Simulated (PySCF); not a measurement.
# wB97M-V/def2-TZVPP run of NOF (SMILES O=NF)

What is the energy change on altering one bond length of NOF at wB97M-V/def2-TZVPP? The job is set up through a Python script.

The results are computed with PySCF 2.14.0.

5 further runs of the same task are left out: 5 set aside as unsound or not needed. Runs told in other sessions of the task aren't counted.

**1. Starting point**

The species is NOF (3 atoms), meant as a singlet with charge 0. As SMILES, `O=NF`. The coordinates come from a GFN2-xTB relaxation.

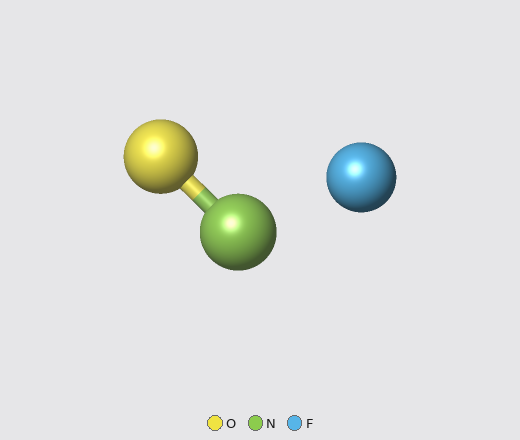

Viewed from a chosen angle; oxygen yellow, nitrogen green, fluorine blue.

**2. The energy at wB97M-V/def2-TZVPP**

run.py reads:

```python
from pyscf import gto, dft

mol = gto.M(
    atom=[
    ('O', (0.881240, 0.243070, 0.511850)),
    ('N', (0.147270, -0.481640, 0.029090)),
    ('F', (-1.028520, 0.238580, -0.540950)),
],
    verbose=4,
    max_memory=1860,
    basis='def2-tzvpp',
)

mf = dft.RKS(mol, xc='wb97m-v')
mf.conv_tol = 1e-10
mf.nlcgrids.level = 1
mf.grids.level = 5
mf.kernel()
if not mf.converged:
    mf = mf.newton().run(mf.mo_coeff, mf.mo_occ)

e_tot = mf.e_tot
print('E = %.10f Eh' % e_tot)
```

On the command line:

```sh
OMP_NUM_THREADS=1 python run.py
```

The program printed:

```text
PySCF version 2.14.0

[INPUT] num. atoms = 3
[INPUT] num. electrons = 24
[INPUT] charge = 0
[INPUT] spin (= nelec alpha-beta = 2S) = 0
[INPUT] symmetry False subgroup None
[INPUT] Mole.unit = angstrom
[INPUT] Symbol           X                Y                Z      unit          X                Y                Z       unit  Magmom
[INPUT]  1 O      0.881240000000   0.243070000000   0.511850000000 AA    1.665302250012   0.459335729098   0.967256316859 Bohr   0.0
[INPUT]  2 N      0.147270000000  -0.481640000000   0.029090000000 AA    0.278299966365  -0.910167690636   0.054972132964 Bohr   0.0
[INPUT]  3 F     -1.028520000000   0.238580000000  -0.540950000000 AA   -1.943621113638   0.450850858799  -1.022247347083 Bohr   0.0

nuclear repulsion = 65.8367320556134
number of shells = 33
number of NR pGTOs = 138
number of NR cGTOs = 93
basis = def2-tzvpp
ecp = {}

******** <class 'pyscf.dft.rks.RKS'> ********
method = RKS
initial guess = minao
damping factor = 0
level_shift factor = 0
DIIS = <class 'pyscf.scf.diis.CDIIS'>
diis_start_cycle = 1
diis_space = 8
diis_damp = 0
SCF conv_tol = 1e-10
SCF conv_tol_grad = None
SCF max_cycles = 50
direct_scf = True
direct_scf_tol = 1e-13
XC library pyscf.dft.libxc version 7.0.0
    S. Lehtola, C. Steigemann, M. J.T. Oliveira, and M. A.L. Marques.,  SoftwareX 7, 1–5 (2018)
XC functionals = wb97m-v
radial grids:
    Treutler-Ahlrichs [JCP 102, 346 (1995); DOI:10.1063/1.469408] (M4) radial grids

becke partition: Becke, JCP 88, 2547 (1988); DOI:10.1063/1.454033
pruning grids: <function nwchem_prune>
grids dens level: 5
symmetrized grids: False
atomic radii adjust function: <function treutler_atomic_radii_adjust>
** Following is NLC and NLC Grids **
NLC functional = wb97m-v
radial grids:
    Treutler-Ahlrichs [JCP 102, 346 (1995); DOI:10.1063/1.469408] (M4) radial grids

becke partition: Becke, JCP 88, 2547 (1988); DOI:10.1063/1.454033
pruning grids: <function nwchem_prune>
grids dens level: 1
symmetrized grids: False
atomic radii adjust function: <function treutler_atomic_radii_adjust>
small_rho_cutoff = 0
Set gradient conv threshold to 1e-05
Initial guess from minao.
tot grids = 128976
tot grids = 15600
init E= -229.97454282866
  HOMO = -0.328514543121639  LUMO = -0.0839285889948194  gap/eV = 6.65552
cycle= 1 E= -229.586124658477  delta_E= 0.388  |g|= 0.96  |ddm|=  1.6
  HOMO = -0.386942412303254  LUMO = -0.133551044170961  gap/eV = 6.89513
cycle= 2 E= -229.390047776402  delta_E= 0.196  |g|= 1.56  |ddm|= 1.02
  HOMO = -0.458934352131664  LUMO = -0.051850968073893  gap/eV = 11.07730
cycle= 3 E= -229.759496507447  delta_E= -0.369  |g|= 0.0756  |ddm|= 0.592
  HOMO = -0.445020964514342  LUMO = -0.0317955012426694  gap/eV = 11.24444
cycle= 4 E= -229.759933538998  delta_E= -0.000437  |g|= 0.0642  |ddm|= 0.072
  HOMO = -0.447200719854489  LUMO = -0.0290285752897397  gap/eV = 11.37904
cycle= 5 E= -229.76054049954  delta_E= -0.000607  |g|= 0.0169  |ddm|= 0.0301
  HOMO = -0.448760355934514  LUMO = -0.0299205805702378  gap/eV = 11.39721
cycle= 6 E= -229.760609038519  delta_E= -6.85e-05  |g|= 0.00402  |ddm|= 0.014
  HOMO = -0.448258127320273  LUMO = -0.0290411192063651  gap/eV = 11.40748
cycle= 7 E= -229.76062348003  delta_E= -1.44e-05  |g|= 0.00153  |ddm|= 0.00887
  HOMO = -0.448459087645933  LUMO = -0.0292801265879774  gap/eV = 11.40644
cycle= 8 E= -229.760626110732  delta_E= -2.63e-06  |g|= 0.000332  |ddm|= 0.00409
  HOMO = -0.448433078699622  LUMO = -0.0292371860648828  gap/eV = 11.40690
cycle= 9 E= -229.760626243385  delta_E= -1.33e-07  |g|= 7.28e-05  |ddm|= 0.000947
  HOMO = -0.448433277211109  LUMO = -0.0292365042269438  gap/eV = 11.40693
cycle= 10 E= -229.760626248018  delta_E= -4.63e-09  |g|= 1.81e-05  |ddm|= 0.000227
  HOMO = -0.448432289298825  LUMO = -0.0292361911079908  gap/eV = 11.40691
cycle= 11 E= -229.760626248278  delta_E= -2.61e-10  |g|= 5.8e-06  |ddm|= 4.85e-05
  HOMO = -0.448431975062039  LUMO = -0.0292362247498197  gap/eV = 11.40690
cycle= 12 E= -229.760626248297  delta_E= -1.92e-11  |g|= 1.3e-06  |ddm|= 9.91e-06
  HOMO = -0.448432027006639  LUMO = -0.0292362182477639  gap/eV = 11.40690
Extra cycle  E= -229.760626248297  delta_E= 3.98e-13  |g|= 1.89e-06  |ddm|= 1.85e-06
converged SCF energy = -229.760626248297
E = -229.7606262483 Eh
```

Run time: 33 s. Hardware: 1 thread of Arm Neoverse V2, shared host; peak memory 0.49 GiB.

**3. The distorted shape at the same level**

calc.py reads:

```python
from pyscf import gto, dft

mol = gto.M(
    atom='''
O      3.442767    -0.629436     1.828996
N      2.055765    -1.998939     0.916712
F     -1.943621     0.450851    -1.022247
''',
    unit='bohr',
    basis='def2-tzvpp',
    verbose=3,
    spin=0,
    max_memory=1860,
    charge=0,
)

mf = dft.RKS(mol)
mf.xc = 'wb97m-v'
mf.grids.level = 5
mf.nlcgrids.level = 1
mf.conv_tol = 1e-10
mf.kernel()
if not mf.converged:
    mf = mf.newton().run(mf.mo_coeff, mf.mo_occ)

energy = mf.e_tot
print(f'total energy: {energy:.8f} hartree')
```

On the command line:

```sh
OMP_NUM_THREADS=1 python calc.py
```

The program printed:

```text
converged SCF energy = -229.651141414551
total energy: -229.65114141 hartree
```

It took 47 s on 1 thread of Arm Neoverse V2, shared host; peak memory 0.49 GiB.

**4. Summary of results**

Level: wB97M-V/def2-TZVPP.

| quantity | value |
| --- | --- |
| first shape: total energy | -229.76063 Eh |
| first shape: dipole moment | 1.45 D |
| first shape: HOMO energy | -12.20 eV |
| first shape: LUMO energy | -0.80 eV |
| first shape: HOMO–LUMO gap | 11.41 eV |
| distorted shape: total energy | -229.65114 Eh |
| distorted shape: dipole moment | 7.33 D |
| distorted shape: HOMO energy | -9.89 eV |
| distorted shape: LUMO energy | -3.61 eV |
| distorted shape: HOMO–LUMO gap | 6.28 eV |
| energy change with the N2–F3 bond stretched from 1.492 to 2.686 Å | 2.979 eV |

In words: With the N2–F3 bond stretched from 1.492 to 2.686 Å the energy rises by 2.98 eV (69 kcal/mol). The first shape isn't relaxed at this level, so the change isn't measured from a minimum. A restricted reference can't describe the breaking bond well at this length.
